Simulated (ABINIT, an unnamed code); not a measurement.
# CsH (Fm-3m): Bethe-Salpeter spectra with ABINIT, part 2 of 3

Aim: the absorption spectrum of CsH (Fm-3m) with electron-hole interaction, and what each part of the kernel does.

ABINIT 10.8.3.22 (patched build) and the unnamed code; LDA and many-body steps on it, plane waves. Known limits of the many-body steps: not at the basis limit; no spin-orbit coupling; bindings not settled in the k mesh.

So far. Step 5 (Excitons): The lowest state lies at 3.190 eV, 0.793 eV under the direct gap. Step 6 (Triplet (no exchange term)): The lowest triplet lies at 3.151 eV; without spin-orbit coupling triplets are dark, so no spectrum is read.

The database entry behind the starting cell differs from later determinations by our own check (0.1 to 0.3 % short, probably kX units), so it need not match the best structure at ambient conditions.

### 7. Beyond Tamm-Dancoff

Level of this step: Bethe-Salpeter equation on LDA with a scissors shift, plane waves, norm-conserving pseudopotentials (ABINIT).

The input, run.abi:

```
acell 3*1.0 Angstrom
rprim 
  -0.000000000000 3.188000000000 3.188000000000
  3.188000000000 -0.000000000000 3.188000000000
  3.188000000000 3.188000000000 -0.000000000000
ntypat 2
znucl 55 1
natom 2
typat 1 2
xred 
  0.000000000000 0.000000000000 0.000000000000
  0.500000000000 0.500000000000 0.500000000000
pp_dirpath "pseudos"
pseudos "Cs.upf, H.upf"
ecut 31
ngkpt 4 4 4
nshiftk 1
shiftk 0 0 0
kptopt 1
chksymbreak 0
istwfk *1
occopt 1
irdwfk 1
optdriver 99
bs_calctype 1
mbpt_sciss 2.027 eV
bs_loband 4
nband 8
bs_exchange_term 1
bs_coulomb_term 11
bs_coupling 1
bs_algorithm 1
bs_freq_mesh 0 8 0.05 eV
zcut 0.15 eV
ecuteps 3.6
ecutwfn 15.5
inclvkb 2
irdscr 1
indata_prefix "in"
outdata_prefix "out"
tmpdata_prefix "tmp"
```

The run is started by

```bash
$ abinit run.abi > log
```

Numbers of over 12 decimals in the logs are rounded to 6 here.

The log of the run:

```text
.Version 10.8.3.22 of ABINIT. v10.8.2 released Aug 2026.

 Symmetries : space group Fm -3 m (#225); Bravais cF (face-center cubic)
[... echo of the input left out ...]
== DATASET  1 ==================================================================
-   mpi_nproc: 1, omp_nthreads: -1 (-1 if OMP is not activated)

--- !DatasetInfo
iteration_state: {dtset: 1, }
dimensions: {natom: 2, nkpt: 8, mband: 8, nsppol: 1, nspinor: 1, nspden: 1, mpw: 1287, }
cutoff_energies: {ecut:  15.5, pawecutdg:  -1.0, }
electrons: {nelect:   1.00000000E+01, charge:   0.00000000E+00, occopt:   1.00000000E+00, tsmear:   1.00000000E-02, }

 Exciton: Calculation of dielectric properties by solving the Bethe-Salpeter equation
 in frequency domain and reciprocal space on a transitions basis set.
 Based on a program developed by L. Reining, V. Olevano, F. Sottile,
 S. Albrecht, and G. Onida. Incorporated in ABINIT by M. Giantomassi.

.Using double precision arithmetic ; gwpc =  8

[... cell and pseudopotentials left out ...]
--------------------------------------------------------------------------------

 ==== K-mesh for the wavefunctions ====
 Number of points in the irreducible wedge :     8
[... list of points left out ...]
 Together with 48 symmetry operations and time-reversal symmetry
 yields    64 points in the full Brillouin Zone.

 ==== Q-mesh for the screening function ====
 Number of points in the irreducible wedge :     8
[... list of points left out ...]
 Together with 48 symmetry operations and time-reversal symmetry
 yields    64 points in the full Brillouin Zone.

 vcoul_init : cutoff-mode = AUXILIARY_FUNCTION
 q-points for optical limit:   1
     1)      0.000010    0.000020    0.000030
 setmesh: FFT mesh size selected  =    24x   24x   24
[...]
q = (  0.000000  1.107151  0.000000) [r.l.u.]
 q = (  0.000000  0.000000  1.107151) [r.l.u.]
 q = (  0.000000  0.958821  0.958821) [r.l.u.]
 q = (  0.958821  0.000000  0.958821) [r.l.u.]
 q = (  0.958821  0.958821  0.000000) [r.l.u.]
 Number of electrons calculated from density =    9.9998; Expected =   10.0000
 average of density, n =  0.022867
 r_s =    2.1856
 omega_plasma =   14.5868 [eV]

. Writing resonant excitonic Hamiltonian on file out_BSR; file size=   0.00 [Gb].
. Writing coupling excitonic Hamiltonian on file out_BSC; file size=   0.00 [Gb].
. Direct diagonalization of the full excitonic Hamiltonian, Matrix size= 768
. Using LAPACK sequential version to solve FHv = ev with H positive definite.
 First excitonic eigenvalue:    3.19 [eV].
 Last  excitonic eigenvalue:   17.32 [eV].

 GW  direct gap       3.98  0.00 [eV]
 EXC direct gap       3.19  0.00 [eV]
 EXC binding energy   0.79  0.00 [eV]

 Excitonic eigenvalues up to the GW energy gap [eV]
385 (  3.19  0.00)
386 (  3.19  0.00)
387 (  3.21  0.00)
388 (  3.24  0.00)

 Macroscopic dielectric function:
 omega [eV] <KS_RPA_nlf>  <GW_RPA_nlf>  <BSE>
   0.0000   2.9102   0.0000   2.2695   0.0000   2.4903   0.0000
   0.0500   2.9107   0.0027   2.2696   0.0005   2.4904   0.0010
   0.1000   2.9120   0.0055   2.2699   0.0010   2.4909   0.0020
[...]
0.4000   2.9399   0.0233   2.2751   0.0042   2.5011   0.0083
   0.4500   2.9480   0.0267   2.2766   0.0048   2.5040   0.0094

 Writing KS-RPA macroscopic dielectric function without local fields to file: out_RPA_NLF_MDF
 Writing GW-RPA macroscopic dielectric function without local fields to file: out_GW_NLF_MDF
 Writing EXC Macroscopic dielectric function to file: out_EXC_MDF

== END DATASET(S) ==============================================================
================================================================================

 -outvars: echo values of variables after computation  --------
           etotal      0.0000000000E+00
            nband           8
             nkpt           8
          spgroup         225
 [... the other variables as echoed above ...]

 Calculation completed.
```

Numbers from this step:

```yaml
direct_gap_of_the_transition_levels: 3.983 eV
transitions_in_the_window: 384
lowest_state: 3.19 eV
binding_of_the_lowest_state_below_the_direct_gap: 0.7930 eV
coulomb_term_of_one_mesh_cell: 0.7855 eV
```

The binding is 1.0 times the screened Coulomb term of one mesh cell (0.79 eV), so it is not shown settled.

The lowest state lies at 3.190 eV, 0.793 eV under the direct gap.

The ε₂ has structure finer than the step of the table below, so its rows give means over 0.5 eV, whole bins alone (the curve runs from 0 to 7.95 eV). Peaks (eV: height): BSE 3.20: 3.71, 4.55: 4.92, 5.85: 3.10, 6.95: 3.95; no electron-hole interaction 4.00: 2.95, 5.45: 4.67, 6.90: 3.29, 7.70: 5.24; Kohn-Sham, no shift 1.95: 2.97, 3.45: 4.68, 4.85: 3.26, 5.70: 5.30.

Mean over the three Cartesian directions of q; broadening 0.15 eV; transition window only. Limits: finite bands, cutoff and mesh; no spin-orbit coupling; exciton not shown settled in the k mesh. Table of ε₂ by photon energy; means over each step:

| photon energy (eV) | BSE | no electron-hole interaction | Kohn-Sham, no shift |
| --- | --- | --- | --- |
| 0.5 | 0.0104 | 0.00535 | 0.0311 |
| 1.0 | 0.0232 | 0.0114 | 0.0907 |
| 1.5 | 0.0430 | 0.0192 | 0.406 |
| 2.0 | 0.0835 | 0.0307 | 1.85 |
| 2.5 | 0.223 | 0.0512 | 0.417 |
| 3.0 | 1.78 | 0.102 | 0.790 |
| 3.5 | 1.26 | 0.373 | 3.35 |
| 4.0 | 0.632 | 1.87 | 1.00 |
| 4.5 | 3.30 | 0.446 | 1.93 |
| 5.0 | 1.56 | 0.717 | 2.87 |
| 5.5 | 1.18 | 3.34 | 3.02 |
| 6.0 | 2.78 | 1.08 | 2.54 |
| 6.5 | 2.05 | 1.83 | 1.13 |
| 7.0 | 2.81 | 2.91 | 0.226 |
| 7.5 | 1.31 | 2.87 | 0.110 |

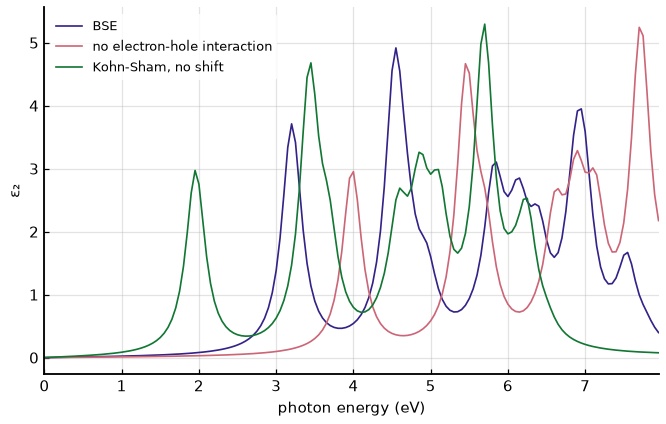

ε₂, plotted against photon energy.

### 8. RPA with local fields (no direct term)

Edit run.abi of step 7 so:

```diff
@@ -27,8 +27,8 @@
 bs_loband 4
-nband 8
+nband 11
 bs_exchange_term 1
-bs_coulomb_term 11
-bs_coupling 1
-bs_algorithm 1
-bs_freq_mesh 0 8 0.05 eV
+bs_coulomb_term 0
+bs_coupling 0
+bs_algorithm 2
+bs_freq_mesh 0 10 0.1 eV
 zcut 0.15 eV
@@ -38,2 +38,4 @@
 irdscr 1
+bs_haydock_niter 300
+bs_haydock_tol -0.02 0
 indata_prefix "in"
```

The run is started by

```bash
$ abinit run.abi > log
```

The log of the run:

```text
.Version 10.8.3.22 of ABINIT. v10.8.2 released Aug 2026.

 Symmetries : space group Fm -3 m (#225); Bravais cF (face-center cubic)
[... echo of the input left out ...]
== DATASET  1 ==================================================================
-   mpi_nproc: 1, omp_nthreads: -1 (-1 if OMP is not activated)

--- !DatasetInfo
iteration_state: {dtset: 1, }
dimensions: {natom: 2, nkpt: 8, mband: 11, nsppol: 1, nspinor: 1, nspden: 1, mpw: 1287, }
cutoff_energies: {ecut:  15.5, pawecutdg:  -1.0, }
[...]
0.1000   3.1980   0.0056   2.5024   0.0011   2.4158   0.0010
   0.2000   3.2035   0.0114   2.5035   0.0022   2.4167   0.0019
[...]
0.8000   3.3291   0.0582   2.5261   0.0093   2.4363   0.0081
   0.9000   3.3707   0.0710   2.5327   0.0106   2.4421   0.0092

== END DATASET(S) ==============================================================
================================================================================

 -outvars: echo values of variables after computation  --------
           etotal      0.0000000000E+00
            nband          11
             nkpt           8
          spgroup         225
 [... the other variables as echoed above ...]

 Calculation completed.
```

This step gave:

```yaml
direct_gap_of_the_transition_levels: 3.983 eV
transitions_in_the_window: 768
```

The ε₂ has structure finer than the step of the table below, so its rows give means over 0.5 eV, whole bins alone (the curve runs from 0 to 10 eV). Peaks (eV: height): BSE 4.00: 2.66, 5.50: 3.50, 7.10: 2.71, 7.80: 4.48, 8.40: 3.40, 9.30: 3.27; no electron-hole interaction 4.00: 2.96, 5.50: 4.53, 6.90: 3.31, 7.70: 5.29, 9.20: 2.26; Kohn-Sham, no shift 2.00: 2.76, 3.40: 4.46, 4.90: 3.24, 5.70: 5.34, 7.20: 2.15, 9.10: 1.78.

Mean over the three Cartesian directions of q; broadening 0.15 eV; transition window only. Limits: finite bands, cutoff and mesh; no spin-orbit coupling. Table of ε₂ by photon energy; means over each step:

```csv
photon energy (eV),BSE,no electron-hole interaction,"Kohn-Sham, no shift"
0.5,0.00492,0.00565,0.0319
1.0,0.0104,0.0120,0.0930
1.5,0.0174,0.0202,0.431
2.0,0.0276,0.0320,1.82
2.5,0.0457,0.0531,0.434
3.0,0.0896,0.105,0.839
3.5,0.330,0.395,3.28
4.0,1.64,1.84,1.05
4.5,0.409,0.467,1.95
5.0,0.528,0.759,2.85
5.5,2.50,3.28,3.02
6.0,1.07,1.12,2.67
6.5,1.16,1.85,1.57
7.0,2.30,2.89,1.40
7.5,2.11,2.89,1.14
8.0,2.76,2.78,0.522
8.5,2.57,1.65,0.465
9.0,1.52,1.36,1.21
9.5,2.36,1.21,0.579
```

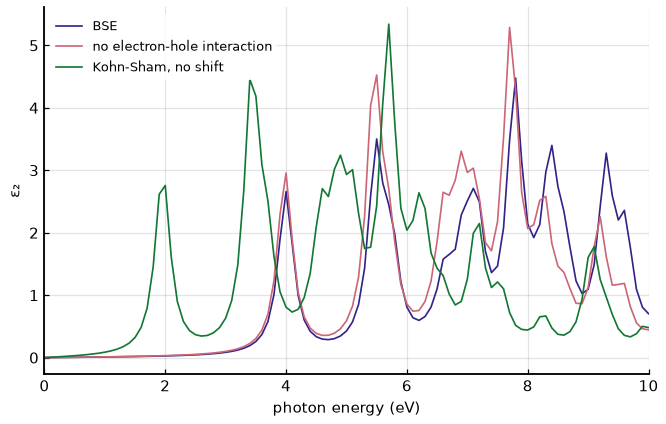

ε₂ against photon energy.

### 9. Dielectric constant by perturbation theory

This step: unnamed code; DFT, LDA, linear response to an electric field, plane waves, PAW.

ε∞ sets how strongly the crystal screens. Perturbation theory gives it with local fields and without a sum over empty bands.

The input, input.yaml:

```yaml
crystal:
  lattice:
    - [0.0, 3.188, 3.188]
    - [3.188, 0.0, 3.188]
    - [3.188, 3.188, 0.0]
  atoms:
    - { symbol: Cs, position: [0.0, 0.0, 0.0] }
    - { symbol: H, position: [0.5, 0.5, 0.5] }
kpoints:
  mp_grid: { grid: [6, 6, 6] }
hamiltonian:
  xc: lda
scf:
  occupations: { method: fixed }
dielectric: {}
```

The run is started by

```bash
$ dft run input.yaml --threads 1 --pin off --max-ram 1382MiB --backend cpu --events-out ev --progress --plain --runs-dir out
```

The log of the run:

```text
Engine: dft, aarch64-unknown-linux-gnu
Pseudopotentials: kind: paw
Pseudopotential: Cs, paw, valence charge 9, recommended cutoff 420 eV (normal), Cs.paw
Pseudopotential: H, paw, valence charge 1, recommended cutoff 420 eV (normal), H.paw
Functional definition: SPW92
  exchange = slater_x
  correlation = pw_c
Crystal: 2 atoms, lattice volume = 64.801 Å³
[...]
site 0:
         1.12826    0.00000   -0.00000
        -0.00000    1.12826    0.00000
         0.00000    0.00000    1.12826
    site 1:
        -1.12826   -0.00000    0.00000
         0.00000   -1.12826   -0.00000
        -0.00000   -0.00000   -1.12826
  Z* charge neutrality: 5.531e-4 e pre-enforcement
  solved inside a basis spanned on kpoints, on 6×6×6 k-points, its susceptibility summed on 10×10×10: ε∞ is read to err by 7.3e-3, Z* by 9.7e-3 e (field_mesh: kpoints solves on kpoints); Z* is corrected for what the basis lacks
[key lines of the parts left out:]
SCF converged after 6 iterations
Free energy (F): -5520.891098 eV
Fermi energy:    3.090817 eV
```

Elapsed: 12 s, on 1 thread; peak memory 0.36 GiB.

The field response gives a mean ε∞ of 3.28, which the model screening below takes as its input.

### 10. Model screening

This step: ABINIT 10.8.3.22 (patched build); Bethe-Salpeter equation on LDA with a scissors shift, plane waves, norm-conserving pseudopotentials.

Edit run.abi of step 8 so:

```diff
@@ -29,3 +29,3 @@
 bs_exchange_term 1
-bs_coulomb_term 0
+bs_coulomb_term 21
 bs_coupling 0
@@ -37,3 +37,4 @@
 inclvkb 2
-irdscr 1
+mdf_epsinf 3.28
+irdden 1
 bs_haydock_niter 300
```

The run is started by

```bash
$ abinit run.abi > log
```

The log of the run:

```text
.Version 10.8.3.22 of ABINIT. v10.8.2 released Aug 2026.

 Symmetries : space group Fm -3 m (#225); Bravais cF (face-center cubic)
[... echo of the input left out ...]
== DATASET  1 ==================================================================
-   mpi_nproc: 1, omp_nthreads: -1 (-1 if OMP is not activated)

--- !DatasetInfo
iteration_state: {dtset: 1, }
dimensions: {natom: 2, nkpt: 8, mband: 11, nsppol: 1, nspinor: 1, nspden: 1, mpw: 1287, }
cutoff_energies: {ecut:  15.5, pawecutdg:  -1.0, }
[...]
0.1000   3.1980   0.0056   2.5024   0.0011   2.7697   0.0021
   0.2000   3.2035   0.0114   2.5035   0.0022   2.7717   0.0041
[...]
0.8000   3.3291   0.0582   2.5261   0.0093   2.8143   0.0178
   0.9000   3.3707   0.0710   2.5327   0.0106   2.8271   0.0206

== END DATASET(S) ==============================================================
================================================================================

 -outvars: echo values of variables after computation  --------
           etotal      0.0000000000E+00
            nband          11
             nkpt           8
          spgroup         225
 [... the other variables as echoed above ...]

 Calculation completed.
```

This step gave:

```yaml
direct_gap_of_the_transition_levels: 3.983 eV
transitions_in_the_window: 768
coulomb_term_of_one_mesh_cell: 0.7762 eV
```

The ε₂ has structure finer than the step of the table below, so its rows give means over 0.5 eV, whole bins alone (the curve runs from 0 to 10 eV). Peaks (eV: height): BSE 3.20: 3.48, 4.60: 5.25, 5.90: 3.25, 6.90: 4.82, 8.50: 2.07; no electron-hole interaction 4.00: 2.96, 5.50: 4.53, 6.90: 3.31, 7.70: 5.29, 9.20: 2.26; Kohn-Sham, no shift 2.00: 2.76, 3.40: 4.46, 4.90: 3.24, 5.70: 5.34, 7.20: 2.15, 9.10: 1.78.

Mean over the three Cartesian directions of q; broadening 0.15 eV; transition window only. Limits: finite bands, cutoff and mesh; no spin-orbit coupling; exciton not shown settled in the k mesh. Table of ε₂ by photon energy; means over each step:

```
photon energy (eV)     BSE  no electron-hole interaction  Kohn-Sham, no shift
               0.5  0.0106                       0.00565               0.0319
               1.0  0.0234                        0.0120               0.0930
               1.5  0.0428                        0.0202                0.431
               2.0  0.0814                        0.0320                 1.82
               2.5   0.209                        0.0531                0.434
               3.0    1.55                         0.105                0.839
               3.5    1.36                         0.395                 3.28
               4.0   0.583                          1.84                 1.05
               4.5    3.17                         0.467                 1.95
               5.0    1.87                         0.759                 2.85
               5.5    1.25                          3.28                 3.02
               6.0    3.01                          1.12                 2.67
               6.5    2.41                          1.85                 1.57
               7.0    3.38                          2.89                 1.40
               7.5    1.62                          2.89                 1.14
               8.0    1.04                          2.78                0.522
               8.5    1.52                          1.65                0.465
               9.0   0.634                          1.36                 1.21
               9.5   0.478                          1.21                0.579
```

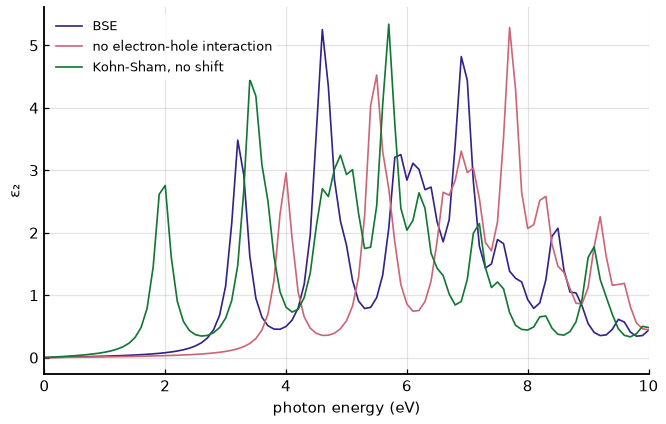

ε₂ against photon energy.

### 11. Empty states on the mesh, 4×4×4 mesh, 19 bands

This step: DFT, LDA, plane waves, norm-conserving pseudopotentials.

The input, run.abi:

```
acell 3*1.0 Angstrom
rprim 
  -0.000000000000 3.188000000000 3.188000000000
  3.188000000000 -0.000000000000 3.188000000000
  3.188000000000 3.188000000000 -0.000000000000
ntypat 2
znucl 55 1
natom 2
typat 1 2
xred 
  0.000000000000 0.000000000000 0.000000000000
  0.500000000000 0.500000000000 0.500000000000
pp_dirpath "pseudos"
pseudos "Cs.upf, H.upf"
ecut 31
ngkpt 4 4 4
nshiftk 1
shiftk 0.11 0.21 0.31
kptopt 3
chksymbreak 0
iscf -2
irdden 1
istwfk *1
nband 19
nbdbuf 4
tolwfr 1e-09
nstep 60
prtvol 0
indata_prefix "in"
outdata_prefix "out"
tmpdata_prefix "tmp"
```

The run is started by

```bash
$ abinit run.abi > log
```

The log of the run:

```text
.Version 10.8.3.22 of ABINIT. v10.8.2 released Aug 2026.

 Symmetries : space group Fm -3 m (#225); Bravais cF (face-center cubic)
[... echo of the input left out ...]
== DATASET  1 ==================================================================
-   mpi_nproc: 1, omp_nthreads: -1 (-1 if OMP is not activated)

--- !DatasetInfo
iteration_state: {dtset: 1, }
dimensions: {natom: 2, nkpt: 64, mband: 19, nsppol: 1, nspinor: 1, nspden: 1, mpw: 3627, }
cutoff_energies: {ecut:  31.0, pawecutdg:  -1.0, }
[...]
-0.72624   -0.22718   -0.22609   -0.22589   -0.00146    0.24342    0.24952    0.25008
   0.26803    0.30728    0.31509    0.36625    0.40028    0.40424    0.41435    0.59001
   0.59187    0.59333    0.65687
 prteigrs : prtvol=0 or 1, do not print more k-points.

== END DATASET(S) ==============================================================
================================================================================

 -outvars: echo values of variables after computation  --------
            nband          19
             nkpt          64
          spgroup         225
 [... the other variables as echoed above ...]

 Calculation completed.
```

This step gave:

| Item | Value |
| --- | --- |
| gap | 2.112 eV |
| k of the valence top | -0.4725, 0.0525, 0.0775 |
| k of the conduction bottom | -0.4725, 0.0525, 0.0775 |
| least direct gap | 2.112 eV |
| k points computed | 64 |
| lowest point of the top converged band, above the valence top | 9.585 eV |

On this mesh the gap is 2.112 eV.

(Part 2 of 3 ends here.)

[Paths, hosts, dates, memory and timing lines, banners, echoed tables and standing remarks are left out of the program output.]

[Logs are printed without paths, hosts, clocks, repeated set-up lines and the standing remarks that a program may print on its own settings, such as how far it seeks lower states.]

[Runs of the session that timed out or met a known fault of the program may be left out.]

[Hosts, paths, dates, database ids (printed as entryN), source tags and the programs' standing remarks are cut or masked in the printed files.]

[G0W0 gaps are taken among the corrected bands and points alone; a level outside them can change the order at an edge.]

[Where the unnamed code stands beside ABINIT at settings called matched, ABINIT's density can come from a denser mesh and the files from another edition; pairs whose starting gaps differed by over 0.03 eV were left out, so agreement reads better than it is.]
